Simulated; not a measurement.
# Al2H3+ (singlet): correlated methods under varied settings

Aim: run Al2H3+ (singlet) at one geometry under a spread of methods and options, and see what each costs and gives.

Computed with an electronic-structure code, Gaussian basis. Level: the settings change from run to run.

24 further runs of the same task are left out: 2 for a known fault of the program, 8 that didn't finish, 14 set aside as unsound or not needed.

## (1) The geometry

The geometry is a PBE0/def2-TZVP stationary point (not a proven minimum) of the parent state, kept for this charge and spin.

5 atoms, charge 1, spin multiplicity 1.

Atoms are counted from 1 here; the program's logs count them from 0.

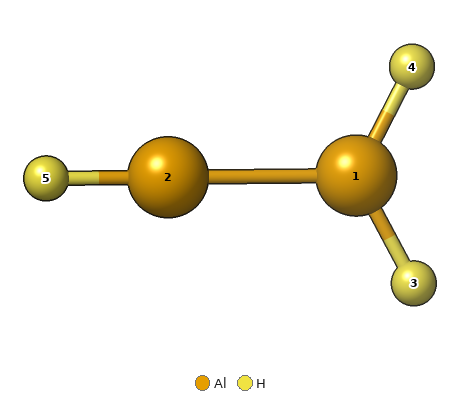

The structure; aluminium amber, hydrogen yellow; atoms are numbered from 1 in the order of the file.

## (2) MP2 on RHF/cc-pVDZ

File in.yaml:

```yaml
crystal:
  periodic: [false, false, false]
  atoms:
    - {symbol: Al, position_ang: [0.000000, 0.000000, 1.208018]}
    - {symbol: Al, position_ang: [0.000000, 0.000000, -1.247506]}
    - {symbol: H, position_ang: [0.000000, 1.404177, 1.946978]}
    - {symbol: H, position_ang: [0.000000, -1.404176, 1.946978]}
    - {symbol: H, position_ang: [0.000000, 0.000000, -2.836903]}
basis:
  gaussian: {orbitals: cc-pVDZ}
total_charge: 1
magnetization: {spin_polarized: false}
correlation: {method: mp2, electrons: outside_noble_gas}
```

Launch:

```
dft run in.yaml --threads 1 --pin off --events-out ev --progress --plain --max-ram 2393MiB
```

The program printed:

```text
Functional definition: HF
  name "HF"
  cite "Fock, Z. Phys. 61, 126 (1930) doi:10.1007/BF01340294"
  parent pbe
  exchange = exact_x
  correlation = 0
490 factors; integrals over basis functions are off by at most 1.0e-3 eV
mean field evaluation 1: about -13204.8141 eV, gradient 1.0e1 eV
mean field evaluation 2: about -13204.8135 eV, gradient 1.0e1 eV
mean field evaluation 4: about -13205.5362 eV, gradient 4.2e-1 eV
mean field evaluation 8: about -13205.5376 eV, gradient 2.5e-5 eV
mean field -13205.53764462 eV, -485.2945574049 hartree, gradient 5.7e-7 eV, S^2 0.000000; 0 other end points of the search recorded, 0 dependent functions left out
10 core orbitals not correlated: weight in the atoms' cores, before any rotation towards them, 1.000 or more for the frozen orbitals, at most 0.000 for the correlated occupied ones
reference -13205.53764462 eV, -485.2945574049 hartree; 4, 4 occupied and 37, 37 virtual orbitals, 490 factors
second order -2.86020321 eV of doubles, -0.00000000 eV of singles
Total energy: -13208.39784784 eV, -485.3996679343 hartree
```

It took 0.24 s on 1 thread of Arm Neoverse V2, shared host.

## (3) MP2 on UHF/cc-pVDZ

Edit in.yaml of step 2 so:

```diff
@@ -11,3 +11,4 @@
 total_charge: 1
-magnetization: {spin_polarized: false}
+magnetization: {spin_polarized: true, initial_magnetization: 0}
 correlation: {method: mp2, electrons: outside_noble_gas}
+output: {forces: true}
```

Same command.

The program printed (excerpt; [...] marks lines left out):

```text
Functional definition: HF
  name "HF"
  cite "Fock, Z. Phys. 61, 126 (1930) doi:10.1007/BF01340294"
  parent pbe
[...]
490 factors; integrals over basis functions are off by at most 1.0e-3 eV
[...]
mean field -13205.53764462 eV, -485.2945574049 hartree, gradient 8.5e-7 eV, S^2 0.000000; 2 other end points of the search recorded, 0 dependent functions left out
10 core orbitals not correlated: weight in the atoms' cores, before any rotation towards them, 1.000 or more for the frozen orbitals, at most 0.000 for the correlated occupied ones
reference -13205.53764462 eV, -485.2945574049 hartree; 4, 4 occupied and 37, 37 virtual orbitals, 490 factors
second order -2.86020320 eV of doubles, -0.00000000 eV of singles
[...]
Total energy: -13208.39784782 eV, -485.3996679339 hartree
Atom 0 at     0.000000     0.000000     1.208018 Å, force     0.000000    -0.000000     2.422963 eV/Å
Atom 1 at     0.000000     0.000000    -1.247506 Å, force    -0.000000    -0.000000    -2.076862 eV/Å
Atom 2 at     0.000000     1.404177     1.946978 Å, force     0.000000    -0.106822    -0.332254 eV/Å
Atom 3 at     0.000000    -1.404176     1.946978 Å, force    -0.000000     0.106822    -0.332254 eV/Å
Atom 4 at     0.000000     0.000000    -2.836903 Å, force     0.000000    -0.000000     0.318408 eV/Å
Dipole moment:     0.000000     0.000000    -0.618231 e Å
```

Run time: 0.63 s. Hardware: 1 thread of Arm Neoverse V2, shared host.

From the report: ⟨S²⟩ of the determinant 0.000 (pure singlet: 0.00).

## (4) CCSDT(Q)/B on RHF/cc-pVDZ

Edit in.yaml of step 3 so:

```diff
@@ -11,4 +11,3 @@
 total_charge: 1
-magnetization: {spin_polarized: true, initial_magnetization: 0}
-correlation: {method: mp2, electrons: outside_noble_gas}
-output: {forces: true}
+magnetization: {spin_polarized: false}
+correlation: {method: ccsdt_q_b, electrons: outside_noble_gas}
```

Launched as before.

The program printed (excerpt; [...] marks lines left out):

```text
Functional definition: HF
  name "HF"
  cite "Fock, Z. Phys. 61, 126 (1930) doi:10.1007/BF01340294"
  parent pbe
[...]
948 factors; integrals over basis functions are off by at most 1.4e-7 eV
[...]
mean field -13205.53767539 eV, -485.2945585358 hartree, gradient 5.7e-7 eV, S^2 0.000000; 0 other end points of the search recorded, 0 dependent functions left out
10 core orbitals not correlated: weight in the atoms' cores, before any rotation towards them, 1.000 or more for the frozen orbitals, at most 0.000 for the correlated occupied ones
reference -13205.53767539 eV, -485.2945585358 hartree; 4, 4 occupied and 37, 37 virtual orbitals, 948 factors
second order -2.86026455 eV of doubles, -0.00000000 eV of singles
cycle   1  -3.52115780 eV  change   -6.6e-1 eV  update   7.4e-2
[...]
cycle  15  -3.90088382 eV  change   -1.8e-7 eV  update   2.2e-7
perturbative correction -0.00253396 eV, -0.0000931212 hartree
Total energy: -13209.44109318 eV, -485.4380064934 hartree
```

Run time: 3.6 s. Hardware: 1 thread of Arm Neoverse V2, shared host.

From the report: correlation -3.9034 eV; T1 0.015; largest double amplitude 0.07.

## (5) BCCD on UHF/cc-pVDZ

Edit in.yaml of step 4 so:

```diff
@@ -11,3 +11,3 @@
 total_charge: 1
-magnetization: {spin_polarized: false}
-correlation: {method: ccsdt_q_b, electrons: outside_noble_gas}
+magnetization: {spin_polarized: true, initial_magnetization: 0}
+correlation: {method: bccd, electrons: valence}
```

The command is unchanged.

The program printed (excerpt; [...] marks lines left out):

```text
Functional definition: HF
  name "HF"
  cite "Fock, Z. Phys. 61, 126 (1930) doi:10.1007/BF01340294"
  parent pbe
[...]
490 factors; integrals over basis functions are off by at most 1.0e-3 eV
[...]
mean field -13205.53764462 eV, -485.2945574049 hartree, gradient 8.5e-7 eV, S^2 0.000000; 3 other end points of the search recorded, 0 dependent functions left out
determinant -13205.53764462 eV, -485.2945574049 hartree, with singles and doubles -13209.35128813 eV, -485.4347062189 hartree
determinant -13202.20554611 eV, -485.1721050432 hartree, with singles and doubles -13206.00389576 eV, -485.3116918184 hartree
10 core orbitals not correlated: weight in the atoms' cores, before any rotation towards them, 1.000 or more for the frozen orbitals, at most 0.000 for the correlated occupied ones
reference -13205.53764462 eV, -485.2945574049 hartree; 4, 4 occupied and 37, 37 virtual orbitals, 490 factors
second order -2.86020320 eV of doubles, -0.00000000 eV of singles
cycle   1  -3.81255886 eV  change    1.1e-3 eV  update   2.2e-3
[...]
cycle   7  -3.81172233 eV  change   -1.6e-6 eV  update   3.5e-6
Total energy: -13209.34936696 eV, -485.4346356170 hartree
```

Wall time 1.2 s (1 thread of Arm Neoverse V2, shared host).

From the report: ⟨S²⟩ of the determinant 0.000 (pure singlet: 0.00); correlation -3.8117 eV; largest double amplitude 0.06.

## (6) BCCD on UHF/cc-pVDZ

Edit in.yaml of step 5 so:

```diff
@@ -12,2 +12,2 @@
 magnetization: {spin_polarized: true, initial_magnetization: 0}
-correlation: {method: bccd, electrons: valence}
+correlation: {method: bccd, electrons: outside_noble_gas}
```

The command is unchanged.

The program printed (excerpt; [...] marks lines left out):

```text
Functional definition: HF
  name "HF"
  cite "Fock, Z. Phys. 61, 126 (1930) doi:10.1007/BF01340294"
  parent pbe
[...]
490 factors; integrals over basis functions are off by at most 1.0e-3 eV
[...]
mean field -13205.53764462 eV, -485.2945574049 hartree, gradient 8.5e-7 eV, S^2 0.000000; 3 other end points of the search recorded, 0 dependent functions left out
determinant -13205.53764462 eV, -485.2945574049 hartree, with singles and doubles -13209.35128813 eV, -485.4347062189 hartree
determinant -13202.20554611 eV, -485.1721050432 hartree, with singles and doubles -13206.00389576 eV, -485.3116918184 hartree
10 core orbitals not correlated: weight in the atoms' cores, before any rotation towards them, 1.000 or more for the frozen orbitals, at most 0.000 for the correlated occupied ones
reference -13205.53764462 eV, -485.2945574049 hartree; 4, 4 occupied and 37, 37 virtual orbitals, 490 factors
second order -2.86020320 eV of doubles, -0.00000000 eV of singles
cycle   1  -3.81255886 eV  change    1.1e-3 eV  update   2.2e-3
[...]
cycle   7  -3.81172233 eV  change   -1.6e-6 eV  update   3.5e-6
Total energy: -13209.34936696 eV, -485.4346356170 hartree
```

Run time: 1.2 s. Hardware: 1 thread of Arm Neoverse V2, shared host.

From the report: ⟨S²⟩ of the determinant 0.000 (pure singlet: 0.00); correlation -3.8117 eV; largest double amplitude 0.06.

## (7) MP2 on RHF/cc-pVDZ

Edit in.yaml of step 6 so:

```diff
@@ -11,3 +11,4 @@
 total_charge: 1
-magnetization: {spin_polarized: true, initial_magnetization: 0}
-correlation: {method: bccd, electrons: outside_noble_gas}
+magnetization: {spin_polarized: false}
+hamiltonian: {pseudopotentials: {relativity: scalar}}
+correlation: {method: mp2, electrons: all}
```

Same command.

The program printed:

```text
Functional definition: HF
  name "HF"
  cite "Fock, Z. Phys. 61, 126 (1930) doi:10.1007/BF01340294"
  parent pbe
  exchange = exact_x
  correlation = 0
490 factors; integrals over basis functions are off by at most 1.0e-3 eV
mean field evaluation 1: about -13226.2987 eV, gradient 1.0e1 eV
mean field evaluation 2: about -13226.2982 eV, gradient 1.0e1 eV
mean field evaluation 4: about -13227.0208 eV, gradient 4.2e-1 eV
mean field evaluation 8: about -13227.0222 eV, gradient 2.5e-5 eV
mean field -13227.02218830 eV, -486.0840998225 hartree, gradient 5.6e-7 eV, S^2 0.000000; 0 other end points of the search recorded, 0 dependent functions left out
reference -13227.02218830 eV, -486.0840998225 hartree; 14, 14 occupied and 37, 37 virtual orbitals, 490 factors
second order -3.14588779 eV of doubles, -0.00000000 eV of singles
Total energy: -13230.16807610 eV, -486.1997090666 hartree
Relativity: scalar
```

Run time: 0.24 s. Hardware: 1 thread of Arm Neoverse V2, shared host.

## (8) CASSCF(2,7)/cc-pVDZ

Edit in.yaml of step 7 so:

```diff
@@ -11,4 +11,3 @@
 total_charge: 1
-magnetization: {spin_polarized: false}
 hamiltonian: {pseudopotentials: {relativity: scalar}}
-correlation: {method: mp2, electrons: all}
+correlation: {active_space: {window: {electrons: 2, orbitals: 7}}}
```

Launched as before.

The program printed:

```text
Functional definition: HF
  name "HF"
  cite "Fock, Z. Phys. 61, 126 (1930) doi:10.1007/BF01340294"
  parent pbe
  exchange = exact_x
  correlation = 0
490 factors; integrals over basis functions are off by at most 1.0e-3 eV
mean field evaluation 1: about -13226.2987 eV, gradient 1.0e1 eV
mean field evaluation 2: about -13226.2982 eV, gradient 1.0e1 eV
mean field evaluation 4: about -13227.0208 eV, gradient 4.2e-1 eV
mean field evaluation 8: about -13227.0222 eV, gradient 2.5e-5 eV
mean field -13227.02218830 eV, -486.0840998225 hartree, gradient 5.6e-7 eV, S^2 0.000000; 0 other end points of the search recorded, 0 dependent functions left out
reference -13227.02218830 eV, -486.0840998225 hartree; 14, 14 occupied and 37, 37 virtual orbitals, 490 factors
state -13227.85119631 eV, -486.1145653047 hartree
Total energy: -13227.85119631 eV, -486.1145653047 hartree
Relativity: scalar
```

Run time: 4.9 s. Hardware: 1 thread of Arm Neoverse V2, shared host.

From the report: 49 determinants; active occupations 1.96, 0.02, 0.01, 0.01, 0.01, 0.00, 0.00.

## (9) CCSD(T) on RHF/def2-SVP

Edit in.yaml of step 8 so:

```diff
@@ -9,5 +9,5 @@
 basis:
-  gaussian: {orbitals: cc-pVDZ}
+  gaussian: {orbitals: def2-SVP}
 total_charge: 1
-hamiltonian: {pseudopotentials: {relativity: scalar}}
-correlation: {active_space: {window: {electrons: 2, orbitals: 7}}}
+magnetization: {spin_polarized: false}
+correlation: {method: ccsd_t, electrons: valence}
```

The command is unchanged.

The program printed (excerpt; [...] marks lines left out):

```text
Functional definition: HF
  name "HF"
  cite "Fock, Z. Phys. 61, 126 (1930) doi:10.1007/BF01340294"
  parent pbe
[...]
473 factors; integrals over basis functions are off by at most 1.2e-3 eV
[...]
mean field -13201.21359476 eV, -485.1356515034 hartree, gradient 2.3e-6 eV, S^2 0.000000; 0 other end points of the search recorded, 0 dependent functions left out
10 core orbitals not correlated: weight in the atoms' cores, before any rotation towards them, 1.000 or more for the frozen orbitals, at most 0.000 for the correlated occupied ones
reference -13201.21359476 eV, -485.1356515034 hartree; 4, 4 occupied and 37, 37 virtual orbitals, 473 factors
second order -2.85744752 eV of doubles, -0.00000000 eV of singles
cycle   1  -3.49129484 eV  change   -6.3e-1 eV  update   6.7e-2
[...]
cycle  10  -3.76933258 eV  change    7.0e-6 eV  update   5.0e-6
perturbative correction -0.06498643 eV, -0.0023882074 hartree
Total energy: -13205.04791377 eV, -485.2765601280 hartree
```

Run time: 0.33 s. Hardware: 1 thread of Arm Neoverse V2, shared host.

From the report: correlation -3.8343 eV; T1 0.013; largest double amplitude 0.06.

## (10) CASSCF(8,6)/def2-SVP

Edit in.yaml of step 9 so:

```diff
@@ -9,5 +9,6 @@
 basis:
-  gaussian: {orbitals: def2-SVP}
+  gaussian: {orbitals: def2-SVP, point_charges: [{charge: 1.00, position_ang: [2.537, -0.355, -0.139]}]}
 total_charge: 1
-magnetization: {spin_polarized: false}
-correlation: {method: ccsd_t, electrons: valence}
+correlation: {active_space: {window: {electrons: 8, orbitals: 6}, states: [{multiplicity: 1, weights: [1, 1]}, {multiplicity: 3, weights: [1]}], root: 0}}
+accuracy: high
+output: {forces: true}
```

Same command.

The program printed (excerpt; [...] marks lines left out):

```text
Functional definition: HF
  name "HF"
  cite "Fock, Z. Phys. 61, 126 (1930) doi:10.1007/BF01340294"
  parent pbe
[...]
946 factors; integrals over basis functions are off by at most 6.1e-9 eV
[...]
mean field -13196.13319943 eV, -484.9489504189 hartree, gradient 3.2e-8 eV, S^2 0.000000; 0 other end points of the search recorded, 0 dependent functions left out
reference -13196.13319943 eV, -484.9489504189 hartree; 14, 14 occupied and 37, 37 virtual orbitals, 946 factors
state -13196.64237081 eV, -484.9676621216 hartree
state -13193.70333667 eV, -484.8596546094 hartree
state -13194.52682975 eV, -484.8899174217 hartree
[...]
Total energy: -13196.64237081 eV, -484.9676621216 hartree
Atom 0 at     0.000000     0.000000     1.208018 Å, force    -0.919873     0.182374     3.890921 eV/Å
Atom 1 at     0.000000     0.000000    -1.247506 Å, force    -0.229087     0.220907    -3.286196 eV/Å
Atom 2 at     0.000000     1.404177     1.946978 Å, force     0.059239    -0.126542    -0.680179 eV/Å
Atom 3 at     0.000000    -1.404176     1.946978 Å, force     0.218335    -0.020921    -0.509260 eV/Å
Atom 4 at     0.000000     0.000000    -2.836903 Å, force    -0.213133    -0.016007     0.518146 eV/Å
Dipole moment:    -0.560354     0.093037    -0.560540 e Å
```

Run time: 2.3 s. Hardware: 1 thread of Arm Neoverse V2, shared host.

From the report: 225 determinants; active occupations (of the averaged states) 2.00, 1.99, 1.92, 1.36, 0.68, 0.05.

## (11) All runs side by side

Where basis and cores are those of an earlier RCCSDT(Q)/cc-pVDZ run (-13209.4412 eV), and the state is the same kind, the miss against it is given.

```csv
level,correlated,functions,energy (eV),from RCCSDT(Q) (meV),time
MP2 on RHF/cc-pVDZ,outside noble gas,51,-13208.3978,1043.3,0.24 s
MP2 on UHF/cc-pVDZ,outside noble gas,51,-13208.3978,1043.3,0.63 s
CCSDT(Q)/B on RHF/cc-pVDZ,outside noble gas,51,-13209.4411,0.1,3.6 s
BCCD on UHF/cc-pVDZ,valence,51,-13209.3494,91.8,1.2 s
BCCD on UHF/cc-pVDZ,outside noble gas,51,-13209.3494,91.8,1.2 s
MP2 on RHF/cc-pVDZ (relativity set),all,51,-13230.1681,,0.24 s
"CASSCF(2,7)/cc-pVDZ (relativity set)",,51,-13227.8512,,4.9 s
CCSD(T) on RHF/def2-SVP,valence,51,-13205.0479,,0.33 s
"CASSCF(8,6)/def2-SVP (lowest root of an average, beside a point charge)",,51,-13196.6424,,2.3 s
```

## (12) What came out

| quantity | value |
| --- | --- |
| runs | 9 |
| quickest | MP2 on RHF/cc-pVDZ, 0.24 s |
| slowest | CASSCF(2,7)/cc-pVDZ (relativity set), 4.9 s |

Total energies in different bases, with other cores or another treatment of relativity can't be set against each other. CASSCF(2,7)/cc-pVDZ (relativity set) took 20 times as long as MP2 on RHF/cc-pVDZ; the jobs differ in more than the method. Among the correlated runs with a miss given, it spans +0 to +1043 meV.
